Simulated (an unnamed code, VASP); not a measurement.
# TePb: VASP beside the unnamed code, part 2 of 2

Aim: how closely do two programs agree when they are given the same cell, functional and k mesh?

VASP 6.6.1 and the unnamed code.

So far: Set-up; the unnamed code: band structure, r2SCAN-EpsX; VASP: band structure, r2SCAN-EpsX.

## Step 3: VASP: band structure, r2SCAN-EpsX (continued)

Level of this step: r2SCAN-EpsX, exact-exchange share 1/29.976; plane waves and PAW (Te, Pb_d) (VASP).

Numbers of over 12 decimals in the logs are rounded to 6 here.

From OUTCAR (step 3):

```text
ion  position               nearest neighbor table
   1  0.500  0.500  0.500-   2 3.23   2 3.23   2 3.23   2 3.23   2 3.23   2 3.23
   2  0.000  0.000  0.000-   1 3.23   1 3.23   1 3.23   1 3.23   1 3.23   1 3.23

  LATTYP: Found a face centered cubic cell.
 ALAT       =     6.4620000000

 Subroutine GETGRP returns: Found 48 space group operations
 (whereof 48 operations were pure point group operations)

The static configuration has the point symmetry O_h .

 Found      8 irreducible k-points:

   k-points           NKPTS =      8   k-points in BZ     NKDIM =     64   number of bands    NBANDS=     16

   dimension x,y,z NGX =    30 NGY =   30 NGZ =   30
   dimension x,y,z NGXF=    60 NGYF=   60 NGZF=   60

   ENCUT  =  407.0 eV  29.91 Ry    5.47 a.u.   7.52  7.52  7.52*2*pi/ulx,y,z

   NELECT =      20.0000    total number of electrons

 k-points in reciprocal lattice and weights: Automatic mesh
   0.00000000  0.00000000  0.00000000       0.016
   0.25000000  0.00000000  0.00000000       0.125
   0.50000000  0.00000000  0.00000000       0.062
   0.25000000  0.25000000  0.00000000       0.094
   0.50000000  0.25000000  0.00000000       0.375
  -0.25000000  0.25000000  0.00000000       0.188
   0.50000000  0.50000000  0.00000000       0.047
  -0.25000000  0.50000000  0.25000000       0.094

  exchange ACFDT corr.  =         0.00000000  see jH, gK, PRB 81, 115126

 average (electrostatic) potential at core
       1 -92.3806       2 -96.7908

 E-fermi :   5.5748

 k-point     1 :       0.0000    0.0000    0.0000
  band No.  band energies     occupation
    ...
      6      -7.2446      2.00000
      7      -0.2517      2.00000
      8       3.9121      2.00000
      9       3.9121      2.00000
     10       3.9121      2.00000
     11       9.9611      0.00000
     12       9.9611      0.00000
     13       9.9611      0.00000
     14      11.7690      0.00000
     15      11.7690      0.00000
    ...

 k-point     2 :       0.2500    0.0000    0.0000
  band No.  band energies     occupation
    ...
      6      -6.6814      2.00000
      7      -1.8484      2.00000
      8       4.0956      2.00000
      9       4.0956      2.00000
     10       4.7635      2.00000
     11       7.9596      0.00000
     12       8.2151      0.00000
     13       8.2151      0.00000
     14      11.9456      0.00000
     15      12.9086      0.00000
    ...

 k-point     3 :       0.5000    0.0000    0.0000
  band No.  band energies     occupation
    ...
      6      -5.7071      2.00000
      7      -3.5719      2.00000
      8       4.4014      2.00000
      9       4.4014      2.00000
     10       5.4492      2.00000
     11       6.5796      0.00000
     12       6.9759      0.00000
     13       6.9759      0.00000
     14      14.5575      0.00000
     15      15.3126      0.00000
    ...

  energy-cutoff  :      407.00
  volume of cell :       67.46
      direct lattice vectors                 reciprocal lattice vectors
     0.000000000  3.231000000  3.231000000    -0.154750851  0.154750851  0.154750851
     3.231000000  0.000000000  3.231000000     0.154750851 -0.154750851  0.154750851
     3.231000000  3.231000000  0.000000000     0.154750851  0.154750851 -0.154750851

 POSITION                                       TOTAL-FORCE (eV/Angst)
 -----------------------------------------------------------------------------------
      3.23100      3.23100      3.23100         0.000000     -0.000000     -0.000000
      0.00000      0.00000      0.00000         0.000000      0.000000      0.000000
 -----------------------------------------------------------------------------------
    total drift:                                0.000000      0.000000      0.000001

  FREE ENERGIE OF THE ION-ELECTRON SYSTEM (eV)
  ---------------------------------------------------
  free  energy   TOTEN  =       -80.5723519854 eV

  energy  without entropy=      -80.5723519854  energy(sigma->0) =      -80.57235199

 total charge
# of ion       s       p       d       tot
------------------------------------------
    1        1.371   2.071   0.018   3.459
    2        1.463   0.555   9.828  11.847
--------------------------------------------------
tot          2.834   2.626   9.846  15.306

[... 3 further parts left out ...]
```

## Step 4: Differences

Known differences besides the PAW data sets themselves: exact exchange at q = 0 is treated differently, which shows on coarse meshes; VASP keeps PBE cores, the unnamed code makes them for the functional; the data sets hold 30 valence electrons in the unnamed code (default PAW (the set named soft_2) files) and 20 in VASP; the cutoff is 500 eV in the unnamed code and 407 eV in VASP; VASP takes a coarser grid for exact exchange (PRECFOCK = Fast). Total energies have different zeros and are not compared.

Both answers:

| quantity | unnamed code | VASP | difference |
| --- | --- | --- | --- |
| gap over the path points (eV) | 1.132 | 1.131 | +0.002 |

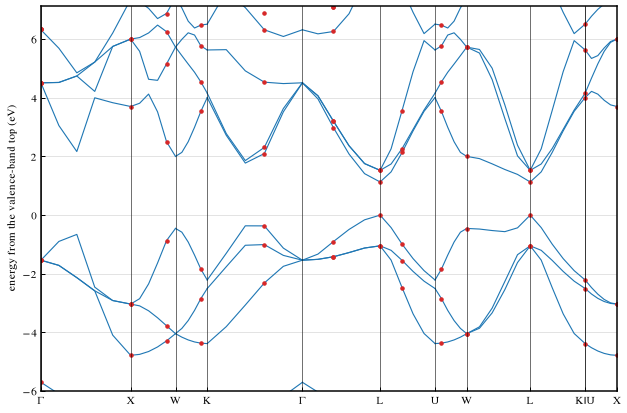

Bands from VASP (lines) and levels from the unnamed code (dots). Dots without a line are higher empty bands that the VASP plot leaves out.

Levels at points of the path, from each program's valence-band top (eV; 4 filled, then empty):

| k (reciprocal lattice) | unnamed code | VASP |
| --- | --- | --- |
| 0.000 0.000 0.000 | -5.69 -1.54 -1.54 -1.54 4.50 4.50 4.50 | -5.70 -1.54 -1.54 -1.54 4.51 4.51 4.51 |
| 0.500 0.000 0.500 | -7.58 -4.79 -3.04 -3.04 3.70 5.99 5.99 | -7.59 -4.78 -3.03 -3.03 3.70 6.00 6.00 |
| 0.500 0.200 0.700 | -8.28 -4.29 -3.78 -0.87 2.51 5.15 6.25 | -8.30 -4.29 -3.77 -0.87 2.50 5.15 6.26 |
| 0.400 0.350 0.750 | -8.33 -4.37 -2.85 -1.85 3.54 4.54 5.77 | -8.34 -4.37 -2.84 -1.84 3.54 4.54 5.77 |
| 0.150 0.150 0.300 | -7.13 -2.32 -1.01 -0.37 2.10 2.31 4.53 | -7.14 -2.31 -1.00 -0.37 2.10 2.31 4.53 |
| 0.200 0.200 0.200 | -6.82 -1.42 -1.42 -0.90 2.98 3.20 3.20 | -6.83 -1.42 -1.42 -0.90 2.98 3.20 3.20 |
| 0.500 0.500 0.500 | -9.01 -1.05 -1.05 0.00 1.13 1.52 1.52 | -9.02 -1.05 -1.05 0.00 1.13 1.53 1.53 |
| 0.550 0.400 0.550 | -8.86 -2.47 -1.55 -0.99 2.14 2.27 3.57 | -8.88 -2.47 -1.54 -0.99 2.14 2.27 3.57 |
| 0.600 0.250 0.650 | -8.33 -4.37 -2.85 -1.85 3.54 4.54 5.77 | -8.34 -4.37 -2.84 -1.84 3.54 4.54 5.77 |
| 0.500 0.250 0.750 | -8.35 -4.04 -4.04 -0.46 2.01 5.73 5.73 | -8.36 -4.04 -4.04 -0.45 2.00 5.73 5.73 |

Among the levels compared (up to four filled and three empty ones at each point), filled levels agree within 15 meV and empty ones within 11 meV.

## Step 5: Outcome

```
difference in gap over the path points (band structure, r2SCAN-EpsX) : 0.0018 eV
```

**Reading.** The difference in gap over the path points is 0.0018 eV (band structure, r2SCAN-EpsX), within the 0.08 eV picked in this series as the mark of a large difference. Differences of this kind measure data sets and numerical settings, not the functional's error against experiment.

Wall times of the underlying runs (SCF and bands, TePb, 2 atoms, k-mesh 4×4×4), on shared hosts:

| program | cutoff | hardware | wall time |
| --- | --- | --- | --- |
| VASP | 407 eV | 4 MPI ranks of Intel Xeon Platinum 8488C (Sapphire Rapids) | not given |
| unnamed code | 500 eV | 4 threads of Intel Xeon Platinum 8375C at 2.90GHz (Ice Lake) | 31 s |

[Lines on the potential files, build, host, timing and source positions are cut from VASP's logs without a mark.]

[Logs are printed without paths, hosts, clocks, repeated set-up lines and the standing remarks that a program may print on its own settings, such as how far it seeks lower states.]

[Hosts, paths, dates, database ids (printed as entryN), source tags and the programs' standing remarks are cut or masked in the printed files.]
